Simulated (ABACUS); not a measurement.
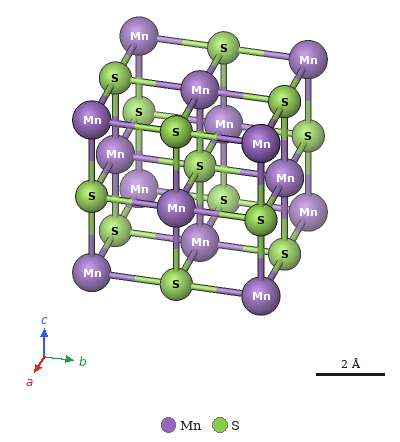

Figure 1. The structure (ball-and-stick view of the cell 4 times as large as that of the calculation, set on its symmetry axes, seen at an oblique angle).

# MnS: band-structure run (part 1 of 2)

MnS (Fm-3m, 2 atoms in the cell), computed with Kohn-Sham DFT of a periodic cell, LDA, PseudoDojo NC SR 0.4.1 LDA stringent, spin-polarised (ABACUS 3.10.1).

The structure derives from an entry of the Crystallography Open Database. It belongs to a series of runs on one base structure; here: bands on the converged density.

### Input
```
INPUT_PARAMETERS
suffix              MnS
calculation         nscf
basis_type          pw
pseudo_dir          ./
symmetry            -1
dft_functional      pz
ecutwfc             131.0
pseudo_rcut         10
nspin               2
nbands              23
ks_solver           dav
smearing_method     fd
smearing_sigma      0.00367493
scf_thr             1e-08
scf_nmax            100
mixing_type         broyden
mixing_beta         0.4
init_chg            file
pw_diag_thr         1e-07
out_band            1
kpar                4
```

### File STRU
```
ATOMIC_SPECIES
Mn 54.9380 Mn.upf
S 32.0600 S.upf

LATTICE_CONSTANT
6.9604645614

LATTICE_VECTORS
0.0000000000 0.7071067812 0.7071067812
0.7071067812 0.0000000000 0.7071067812
0.7071067812 0.7071067812 0.0000000000

ATOMIC_POSITIONS
Cartesian

Mn
0.0
1
0.0000000000 0.0000000000 0.0000000000 1 1 1 mag 4

S
0.0
1
0.7071067812 0.7071067812 0.7071067812 1 1 1 mag 0
```

### File KPT
```
K_POINTS
12
Line
0.00000000 0.00000000 0.00000000 10 // G
0.50000000 0.00000000 0.50000000 10 // X
0.50000000 0.25000000 0.75000000 10 // W
0.37500000 0.37500000 0.75000000 10 // K
0.00000000 0.00000000 0.00000000 10 // G
0.50000000 0.50000000 0.50000000 10 // L
0.62500000 0.25000000 0.62500000 10 // U
0.50000000 0.25000000 0.75000000 10 // W
0.50000000 0.50000000 0.50000000 10 // L
0.37500000 0.37500000 0.75000000 1 // K
0.62500000 0.25000000 0.62500000 10 // U
0.50000000 0.00000000 0.50000000 1 // X
```

Machine: 4 threads of Intel Xeon (Sapphire Rapids), 16 GiB of memory available, shared host.

Run as:
```bash
OMP_NUM_THREADS=1 mpirun -np 4 abacus > log
```

### Output
```
ABACUS v3.10.1

               Atomic-orbital Based Ab-initio Computation at UStc

 ------------------------------------------------------------------------------------

 READING GENERAL INFORMATION
                           global_out_dir = OUT.MnS/
                           global_in_card = INPUT
                               pseudo_dir = ./
                              orbital_dir =
                                    DSIZE = 4
                                    GSIZE = 1

 READING UNITCELL INFORMATION
                                    ntype = 2
                  lattice constant (Bohr) = 6.96046
              lattice constant (Angstrom) = 3.68332

 READING ATOM TYPE 1
                               atom label = Mn
                      L=0, number of zeta = 1
                      L=1, number of zeta = 1
                      L=2, number of zeta = 1
             number of atom for this type = 1
               magnetization of element 1 = 4

 READING ATOM TYPE 2
                               atom label = S
                      L=0, number of zeta = 1
                      L=1, number of zeta = 1
                      L=2, number of zeta = 1
             number of atom for this type = 1
               magnetization of element 2 = 0

                        TOTAL ATOM NUMBER = 2
CARTESIAN COORDINATES ( UNIT =       6.960464561400 Bohr ).
    atom                   x                   y                   z     mag                  vx                  vy                  vz
tauc_Mn1            0.0000000000        0.0000000000        0.0000000000  4.0000        0.0000000000        0.0000000000        0.0000000000
tauc_S1            0.7071067812        0.7071067812        0.7071067812  0.0000        0.0000000000        0.0000000000        0.0000000000

                          Volume (Bohr^3) = 238.451
                             Volume (A^3) = 35.3348

 Lattice vectors: (Cartesian coordinate: in unit of a_0)
                   +0           +0.707107           +0.707107
            +0.707107                  +0           +0.707107
            +0.707107           +0.707107                  +0
 Reciprocal vectors: (Cartesian coordinate: in unit of 2 pi/a_0)
            -0.707107           +0.707107           +0.707107
            +0.707107           -0.707107           +0.707107
            +0.707107           +0.707107           -0.707107
 The esolver type has been set to : ksdft_pw

                PAO radial cut off (Bohr) = 10

 Read in pseudopotential file is Mn.upf
                     pseudopotential type = NC
          exchange-correlation functional = SLA PW NOGXNOGC
                 nonlocal core correction = 1
                        valence electrons = 15
                                     lmax = 2
                           number of zeta = 4
                     number of projectors = 6
                           L of projector = 0
                           L of projector = 0
                           L of projector = 1
                           L of projector = 1
                           L of projector = 2
                           L of projector = 2
 XC functional updated to : pz
          exchange-correlation functional = PZ
                PAO radial cut off (Bohr) = 10

 Read in pseudopotential file is S.upf
                     pseudopotential type = NC
          exchange-correlation functional = SLAPWNOGXNOGC
                 nonlocal core correction = 1
                        valence electrons = 6
                                     lmax = 2
                           number of zeta = 2
                     number of projectors = 6
                           L of projector = 0
                           L of projector = 0
                           L of projector = 1
                           L of projector = 1
                           L of projector = 2
                           L of projector = 2
 XC functional updated to : pz
          exchange-correlation functional = PZ
     initial pseudo atomic orbital number = 14
 The readin total magnetization is 4

 SETUP THE ELECTRONS NUMBER
            electron number of element Mn = 15
      total electron number of element Mn = 15
             electron number of element S = 6
       total electron number of element S = 6
            AUTOSET number of electrons:  = 21
                           occupied bands = 11
                                   NBANDS = 23
                                   NLOCAL = 18

%%%%%%%%%%%%%%%%%%%%%%%%%%%%%%%%%%%%%%%%%%%%%%%%%%%%%%%%%%%%%%%%%%%%%%%%%%%%%%%%%%%%%%%%%%%%%%%%%%%%%%%%%%
 Warning: the number of valence electrons in pseudopotential > 7 for Mn: [Ar] 3d5 4s2
 Pseudopotentials with additional electrons can yield (more) accurate outcomes, but may be less efficient.
 If you're confident that your chosen pseudopotential is appropriate, you can safely ignore this warning.
%%%%%%%%%%%%%%%%%%%%%%%%%%%%%%%%%%%%%%%%%%%%%%%%%%%%%%%%%%%%%%%%%%%%%%%%%%%%%%%%%%%%%%%%%%%%%%%%%%%%%%%%%%

 SETUP THE PLANE WAVE BASIS
 energy cutoff for charge/potential (unit:Ry) = 524
            fft grid for charge/potential = [ 54, 54, 54 ]
                        fft grid division = [ 1, 1, 1 ]
        big fft grid for charge/potential = [ 54, 54, 54 ]
                                     nbxx = 157464
                                     nrxx = 157464

 SETUP PLANE WAVES FOR CHARGE/POTENTIAL
                    number of plane waves = 48359
                         number of sticks = 1759

 PARALLEL PW FOR CHARGE/POTENTIAL
     PROC   COLUMNS(POT)             PW
        1           1759          48359
 --------------- sum -------------------
        1           1759          48359
                            number of |g| = 431
                                  max |g| = 642
                                  min |g| = 0

----------- Double Check Mixing Parameters Begin ------------
mixing_type: broyden
mixing_beta: 0.4
mixing_gg0: 1
mixing_gg0_min: 0.1
mixing_beta_mag: 1.6
mixing_gg0_mag: 0
mixing_ndim: 8
----------- Double Check Mixing Parameters End ------------

 SETUP K-POINTS
                                    nspin = 2
                                   nkstot = 102
K-POINTS DIRECT COORDINATES
 KPOINTS    DIRECT_X    DIRECT_Y    DIRECT_Z  WEIGHT
       1  0.00000000  0.00000000  0.00000000  1.0000
       2  0.05000000  0.00000000  0.05000000  1.0000
       3  0.10000000  0.00000000  0.10000000  1.0000
       4  0.15000000  0.00000000  0.15000000  1.0000
       5  0.20000000  0.00000000  0.20000000  1.0000
       6  0.25000000  0.00000000  0.25000000  1.0000
       7  0.30000000  0.00000000  0.30000000  1.0000
       8  0.35000000  0.00000000  0.35000000  1.0000
       9  0.40000000  0.00000000  0.40000000  1.0000
      10  0.45000000  0.00000000  0.45000000  1.0000
      11  0.50000000  0.00000000  0.50000000  1.0000
      12  0.50000000  0.02500000  0.52500000  1.0000
      13  0.50000000  0.05000000  0.55000000  1.0000
      14  0.50000000  0.07500000  0.57500000  1.0000
      15  0.50000000  0.10000000  0.60000000  1.0000
      16  0.50000000  0.12500000  0.62500000  1.0000
      17  0.50000000  0.15000000  0.65000000  1.0000
      18  0.50000000  0.17500000  0.67500000  1.0000
      19  0.50000000  0.20000000  0.70000000  1.0000
      20  0.50000000  0.22500000  0.72500000  1.0000
      21  0.50000000  0.25000000  0.75000000  1.0000
      22  0.48750000  0.26250000  0.75000000  1.0000
      23  0.47500000  0.27500000  0.75000000  1.0000
      24  0.46250000  0.28750000  0.75000000  1.0000
      25  0.45000000  0.30000000  0.75000000  1.0000
      26  0.43750000  0.31250000  0.75000000  1.0000
      27  0.42500000  0.32500000  0.75000000  1.0000
      28  0.41250000  0.33750000  0.75000000  1.0000
      29  0.40000000  0.35000000  0.75000000  1.0000
      30  0.38750000  0.36250000  0.75000000  1.0000
[... 72 further k points ...]

           k-point number in this process = 26
       minimum distributed K point number = 25
                             nks(nspin=2) = 52
                          nkstot(nspin=2) = 204

[... K-POINTS CARTESIAN COORDINATES: 52 rows ...]

[... K-POINTS DIRECT COORDINATES: 52 rows ...]

 SETUP PLANE WAVES FOR WAVE FUNCTIONS
     energy cutoff for wavefunc (unit:Ry) = 131
              fft grid for wave functions = [ 54, 54, 54 ]
                    number of plane waves = 7239
                         number of sticks = 499

 PARALLEL PW FOR WAVE FUNCTIONS
     PROC   COLUMNS(POT)             PW
        1            499           7239
 --------------- sum -------------------
        1            499           7239

 SETUP NONLOCAL PSEUDOPOTENTIALS IN PLANE WAVE BASIS
 Mn non-local projectors:
 projector 1 L=0
 projector 2 L=0
 projector 3 L=1
 projector 4 L=1
 projector 5 L=2
 projector 6 L=2
 S non-local projectors:
 projector 1 L=0
 projector 2 L=0
 projector 3 L=1
 projector 4 L=1
 projector 5 L=2
 projector 6 L=2
      TOTAL NUMBER OF NONLOCAL PROJECTORS = 36

 Init Non-Local PseudoPotential table :
 Init Non-Local-Pseudopotential done.

                                     npwx = 6070

 Make real space PAO into reciprocal space.
       max mesh points in Pseudopotential = 1001
     dq(describe PAO in reciprocal space) = 0.01
                                    max q = 1378

 number of pseudo atomic orbitals for Mn is 4
WARNING: norm of atomic wavefunction # 4 of atomic type Mn is 0.999895, renormalized

 number of pseudo atomic orbitals for S is 2
WARNING: norm of atomic wavefunction # 2 of atomic type S is 0.999996, renormalized

 -------------------------------------------
 NONSELF-CONSISTENT
 -------------------------------------------
                                 init_chg = file
 try to read charge from file
 Read in the charge density: OUT.MnS//MnS-CHARGE-DENSITY.restart

 PW ALGORITHM --------------- ION=   1  ELEC=   1--------------------------------

 k(1/204) Iter steps (avg)=8 threshold=1e-07

 k(2/204) Iter steps (avg)=8 threshold=1e-07

 k(3/204) Iter steps (avg)=8 threshold=1e-07
 k(4/204) Iter steps (avg)=9 threshold=1e-07
 k(5/204) Iter steps (avg)=9 threshold=1e-07
 k(6/204) Iter steps (avg)=9 threshold=1e-07
```
